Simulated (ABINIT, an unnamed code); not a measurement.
# TePb (Fm-3m): one start, several treatments of the self-energy

How much does the gap of TePb (Fm-3m) depend on the approximation to the self-energy?

Main program and level: ABINIT 10.8.3; PBE and many-body steps on it, plane waves.

**Experimental background.**

- Gap 0.19 eV: direct gap at L; earlier experiment (Expt. column of Table 1); 4 K; bulk crystal (literature value) (quoted in “Electronic band structure of epitaxial PbTe (111) thin films observed by angle-resolved photoemission spectroscopy”, 2017, arxiv:1704.07516).

- Gap 0.37 eV: thermally activated gap from Seebeck maximum; Seebeck coefficient maximum; bulk crystal (Bridgman-grown p-type crystal, maximum near 450-500 K) (“Site-Specific Contributions to the Band Inversion in a Topological Crystalline Insulator”, 2015, arxiv:1506.06328).

- Gap 0.32 eV: direct gap at L; earlier experiment (Expt. column of Table 1); 300 K; bulk crystal (literature value) (quoted in “Electronic band structure of epitaxial PbTe (111) thin films observed by angle-resolved photoemission spectroscopy”, 2017, arxiv:1704.07516).

This is a report of a sequence of runs, with most program output left out.

### 1. The structure

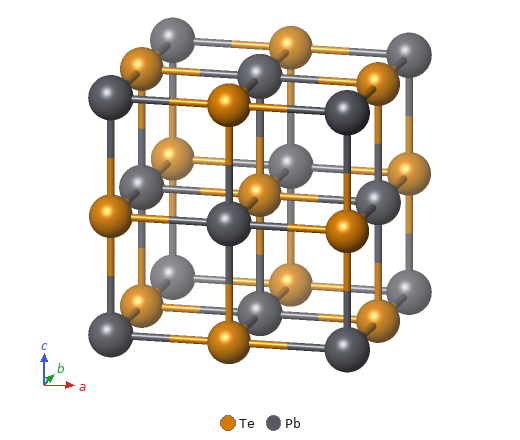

Start, viewed slightly off an axis; tellurium orange, lead dark grey. This picture shows the conventional cell, with its axes. Some periodic images of atoms are drawn too.

The cell and positions come from the Crystallography Open Database and are kept as given unless a step says otherwise. Spin-orbit coupling is left out unless a step names it.

### 2. Empty states on the mesh, 4×4×4 mesh, 687 bands

This step: ABINIT 10.8.3; DFT, PBE, plane waves, norm-conserving pseudopotentials.

The sums over transitions need many empty states on a uniform mesh; this step solves for them.

Contents of run.abi:

```
acell 3*1.0 Angstrom
rprim 
  -0.000000000000 3.231000000000 3.231000000000
  3.231000000000 0.000000000000 3.231000000000
  3.231000000000 3.231000000000 0.000000000000
ntypat 2
znucl 52 82
natom 2
typat 1 2
xred 
  0.500000000000 0.500000000000 0.500000000000
  0.000000000000 0.000000000000 0.000000000000
pp_dirpath "pseudos"
pseudos "Te.upf, Pb.upf"
ecut 39
ngkpt 4 4 4
nshiftk 1
shiftk 0 0 0
kptopt 1
chksymbreak 0
iscf -2
irdden 1
istwfk *1
nband 687
nbdbuf 62
tolwfr 1e-09
nstep 60
prtvol 0
indata_prefix "in"
outdata_prefix "out"
tmpdata_prefix "tmp"
```

Started as:

```bash
OMP_NUM_THREADS=1 mpirun -n 4 abinit run.abi > log
```

It took 13 min on 4 MPI ranks of Arm Neoverse V1, shared host; peak memory 0.93 GiB.

This step gave:

```yaml
gap: 0.7388 eV
k_of_the_valence_top: 0.5, 0, 0
k_of_the_conduction_bottom: 0.5, 0, 0
least_direct_gap: 0.7388 eV
k_points_computed: 8
lowest_point_of_the_top_converged_band_above_the_valence_top: 235.8797 eV
```

On this mesh the gap is 0.739 eV.

The density comes from a self-consistent run that is not shown.

### 3. Screening, 4×4×4 mesh, 268 bands, screening to 247.6 eV

The RPA dielectric matrix is built and inverted for each q.

This step: RPA screening on PBE, plane waves, norm-conserving pseudopotentials.

Changes to run.abi since step 2:

```diff
@@ -20,10 +20,11 @@
 chksymbreak 0
-iscf -2
-irdden 1
 istwfk *1
-nband 687
-nbdbuf 62
-tolwfr 1e-09
-nstep 60
-prtvol 0
+occopt 1
+irdwfk 1
+optdriver 3
+nband 268
+ecuteps 9.1
+inclvkb 2
+awtr 1
+symchi 1
 indata_prefix "in"
```

Elapsed: 8.4 min, on 4 MPI ranks; peak memory 2.7 GiB.

This step gave:

* ε∞ with local fields, on this mesh, along the program's q direction: 38.55
* the same without local fields: 41.24
* plasma frequency: 30.66 eV
* plane waves in the screening matrix: 609

Local fields lower ε∞ by 7 %.

### 4. G0W0, Godby-Needs plasmon pole

The self-energy is evaluated for the states that the input lists, and the levels follow from it, in one-shot runs by the linearised quasiparticle equation.

This step: G0W0 on PBE, plane waves, norm-conserving pseudopotentials.

Changes to run.abi since step 3:

```diff
@@ -23,8 +23,17 @@
 irdwfk 1
-optdriver 3
+optdriver 4
 nband 268
+gwcalctyp 0
+ecutsigx 39
+symsigma 1
+nkptgw 2
+kptgw 
+  0.5000000000 0.0000000000 0.0000000000
+  0.0000000000 0.0000000000 0.0000000000
+bdgw 
+  21 26
+  21 26
 ecuteps 9.1
-inclvkb 2
-awtr 1
-symchi 1
+irdscr 1
+ppmodel 1
 indata_prefix "in"
```

The job ended after 2.5 min (4 MPI ranks; peak memory 2.9 GiB; 10 min of CPU time).

Numbers from this step:

```
G0W0 gap on the points computed              : 0.9270 eV
starting gap on the mesh                     : 0.7388 eV
k of the valence top                         : 0.5, 0, 0
k of the conduction bottom                   : 0.5, 0, 0
Z at the valence top                         : 0.798
Z at the conduction bottom                   : 0.808
least direct G0W0 gap on the computed points : 0.9270 eV
```

The gap on the mesh goes from 0.74 eV to 0.93 eV, a correction of +0.19 eV.

### 5. G0W0, Hybertsen-Louie plasmon pole

Changes to run.abi since step 4:

```diff
@@ -37,3 +37,3 @@
 irdscr 1
-ppmodel 1
+ppmodel 2
 indata_prefix "in"
```

Run time: 2.4 min. Hardware: 4 MPI ranks; peak memory 2.8 GiB; 9.7 min of CPU time.

Numbers from this step:

```
G0W0 gap on the points computed              : 0.8970 eV
starting gap on the mesh                     : 0.7388 eV
k of the valence top                         : 0.5, 0, 0
k of the conduction bottom                   : 0.5, 0, 0
Z at the valence top                         : 0.859
Z at the conduction bottom                   : 0.865
least direct G0W0 gap on the computed points : 0.8970 eV
```

Against G0W0 in ABINIT (4×4×4 mesh, 268 bands, screening to 247.6 eV, Godby-Needs plasmon pole), the gap moves by −0.030 eV.

### 6. G0W0, Engel-Farid plasmon pole

Changes to run.abi since step 5:

```diff
@@ -37,3 +37,3 @@
 irdscr 1
-ppmodel 2
+ppmodel 4
 indata_prefix "in"
```

Wall time 56 s (4 MPI ranks); peak memory 2.6 GiB; 3.7 min of CPU time.

This step gave:

```
G0W0 gap on the points computed              : 0.984 eV
starting gap on the mesh                     : 0.7388 eV
k of the valence top                         : 0.5, 0, 0
k of the conduction bottom                   : 0.5, 0, 0
least direct G0W0 gap on the computed points : 0.984 eV
```

Against G0W0 in ABINIT (4×4×4 mesh, 268 bands, screening to 247.6 eV, Godby-Needs plasmon pole), the gap moves by +0.057 eV.

### 7. One-shot Hartree-Fock

This step: one-shot Hartree-Fock on PBE, plane waves, norm-conserving pseudopotentials.

Changes to run.abi since step 6:

```diff
@@ -24,4 +24,4 @@
 optdriver 4
-nband 268
-gwcalctyp 0
+nband 27
+gwcalctyp 5
 ecutsigx 39
@@ -35,5 +35,4 @@
   21 26
-ecuteps 9.1
-irdscr 1
-ppmodel 4
+ixc_sigma 40
+fftgw 31
 indata_prefix "in"
```

Elapsed: 5.1 s, on 4 MPI ranks; peak memory 0.62 GiB; 20 s of CPU time.

Numbers from this step:

* quasiparticle gap on the points computed: 4.825 eV
* starting gap on the mesh: 0.7388 eV
* k of the valence top: 0.5, 0, 0
* k of the conduction bottom: 0.5, 0, 0
* least direct quasiparticle gap on the computed points: 4.825 eV

Against G0W0 in ABINIT (4×4×4 mesh, 268 bands, screening to 247.6 eV, Godby-Needs plasmon pole), the gap moves by +3.898 eV.

### 8. The runs together

Times are wall times on 4 MPI ranks of Arm Neoverse V1, shared host, good to a factor of about two. A run's time includes the screening step that it read.

| run | mesh | bands | screening cutoff (eV) | DFT gap (eV) | gap on the mesh (eV) | direct (eV) | ε∞ used | time |
| --- | --- | --- | --- | --- | --- | --- | --- | --- |
| G0W0, Godby-Needs plasmon pole | 4×4×4 | 268 | 247.6 | 0.739 | 0.927 | 0.927 | 38.55 | 11 min |
| G0W0, Hybertsen-Louie plasmon pole | 4×4×4 | 268 | 247.6 | 0.739 | 0.897 | 0.897 | 38.55 | 11 min |
| G0W0, Engel-Farid plasmon pole | 4×4×4 | 268 | 247.6 | 0.739 | 0.984 | 0.984 | 38.55 | 9.4 min |
| one-shot Hartree-Fock | 4×4×4 | - | - | 0.739 | 4.825 | 4.825 | - | 5.1 s |

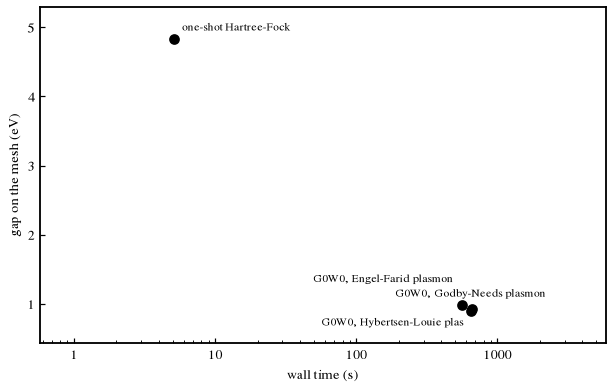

Result against wall time.

### 9. Summary of results

```json
{
 "G0W0, Godby-Needs plasmon pole": "0.927 eV",
 "G0W0, Hybertsen-Louie plasmon pole": "0.897 eV",
 "G0W0, Engel-Farid plasmon pole": "0.984 eV",
 "one-shot Hartree-Fock": "4.825 eV",
 "known limits": "not at the basis limit; model gap, bands may invert with spin-orbit coupling; mesh may overstate the screening; no spin-orbit coupling; coarse k mesh"
}
```

In words: G0W0, Hybertsen-Louie plasmon pole: −0.030 eV against G0W0, Godby-Needs plasmon pole. G0W0, Engel-Farid plasmon pole: +0.057 eV against G0W0, Godby-Needs plasmon pole. One-shot Hartree-Fock: +3.898 eV against G0W0, Godby-Needs plasmon pole. Bare exchange alone opens the gap to 4.83 eV; against G0W0, correlation takes back 3.90 eV. Against experiment, by G0W0, Godby-Needs plasmon pole: the direct gap of 0.93 eV lies +0.74 eV from the measured 0.19 eV (direct, 4 K, quoted 2017); the gap of 0.93 eV lies +0.56 eV from the measured 0.37 eV (transport, 2015); the direct gap of 0.93 eV lies +0.61 eV from the measured 0.32 eV (direct, 300 K, quoted 2017). An exciton line or allowed optical edge lies below the quasiparticle gap by the binding energy; a forbidden edge can push the onset above it. These are gaps on the mesh, at modest bands and cutoff. The calculation has static nuclei and no excitons; a measured gap holds zero-point and thermal motion, which in such lone-pair compounds can raise it as well as lower it. With atoms this heavy the missing spin-orbit coupling can matter too. Bands and cutoff are finite, so the gap is not at the basis limit. The miss can reach some tenths of an eV and take either sign; the mesh is an error of its own. In the G0W0 runs levels were corrected at 2 k points alone, so a gap called «on the mesh» is the least over those, and an edge elsewhere would be missed. The 4×4×4 mesh is coarse for this cell, which bears on the long-range parts of exchange and screening. Where an edge is built on 6p states of lead, bismuth or thallium, scalar-relativistic gaps usually stand too wide, by a few tenths to over one eV. With atoms this heavy and so narrow a gap, spin-orbit coupling can invert the bands. These scalar-relativistic gaps are then model values, not to be set against experiment, and a spin-orbit change taken from DFT can't simply be added. For the PBE start: The RPA ε∞ on this mesh reaches over 25; with a narrow direct gap a coarse mesh can overstate it, and the correction is then too small.

[Paths, hosts, dates, memory and timing lines, banners, echoed tables and standing remarks are left out of the program output.]

[Logs are printed without paths, hosts, clocks, repeated set-up lines and the standing remarks that a program may print on its own settings, such as how far it seeks lower states.]

[Runs of the session that timed out or met a known fault of the program may be left out.]

[Hosts, paths, dates, database ids (printed as entryN), source tags and the programs' standing remarks are cut or masked in the printed files.]

[G0W0 gaps are taken among the corrected bands and points alone; a level outside them can change the order at an edge.]

[Where the unnamed code stands beside ABINIT at settings called matched, ABINIT's density can come from a denser mesh and the files from another edition; pairs whose starting gaps differed by over 0.03 eV were left out, so agreement reads better than it is.]
